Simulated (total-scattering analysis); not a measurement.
# Rutile-type SnO₂ on heating

576 atoms of rutile-type SnO₂ were heated step by step at zero pressure. The method: classical molecular dynamics, Morse and Coulomb pair potential with partial charges (Pedone, Malavasi, Menziani, Cormack and Segre, J. Phys. Chem. B 110, 11780 (2006)). Each point is an average over 5.2 ps; the energy holds the mean potential energy and 3/2 kT of motion.

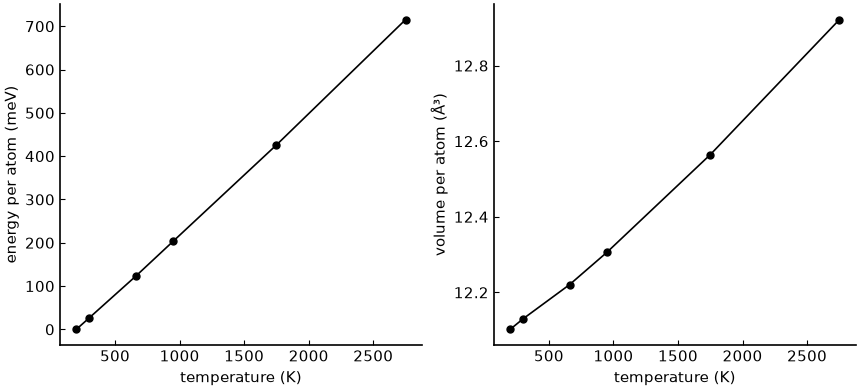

In the crystal the energy rises in a nearly straight line. Up to 950 K its slope is 3.14 k per atom (k is Boltzmann's constant). Classical mechanics gives 3 k for atoms on harmonic springs, half in motion and half in the springs: the rule of Dulong and Petit. The small difference comes from forces that aren't quite harmonic. Quantum effects, which this run leaves out, would lower it at low temperature. The volume per atom grows with it. A straight line up to 950 K means a linear expansion coefficient of 7.4 × 10⁻⁶ per K (a third of the relative slope of the volume). That is this potential's value, not a measured one. None of the runs shown melted in its few picoseconds. A small perfect crystal without a surface can be heated well beyond its melting point before it melts.

```
T (K)    state  energy from the first point (meV/atom)  volume (Å³/atom)
  200  crystal                                     0.0            12.102
  300  crystal                                    26.5            12.130
  660  crystal                                   122.8            12.220
  950  crystal                                   203.4            12.306
 1750  crystal                                   425.9            12.564
 2750  crystal                                   715.2            12.922
```

Unless a measurement is named, the values are calculated.

Measured cost: 2.8 min on 1 thread of AMD EPYC 9R14 (Zen 4), shared host (LAMMPS, dynamics of 58250 steps in all, SnO2, 576 atoms).
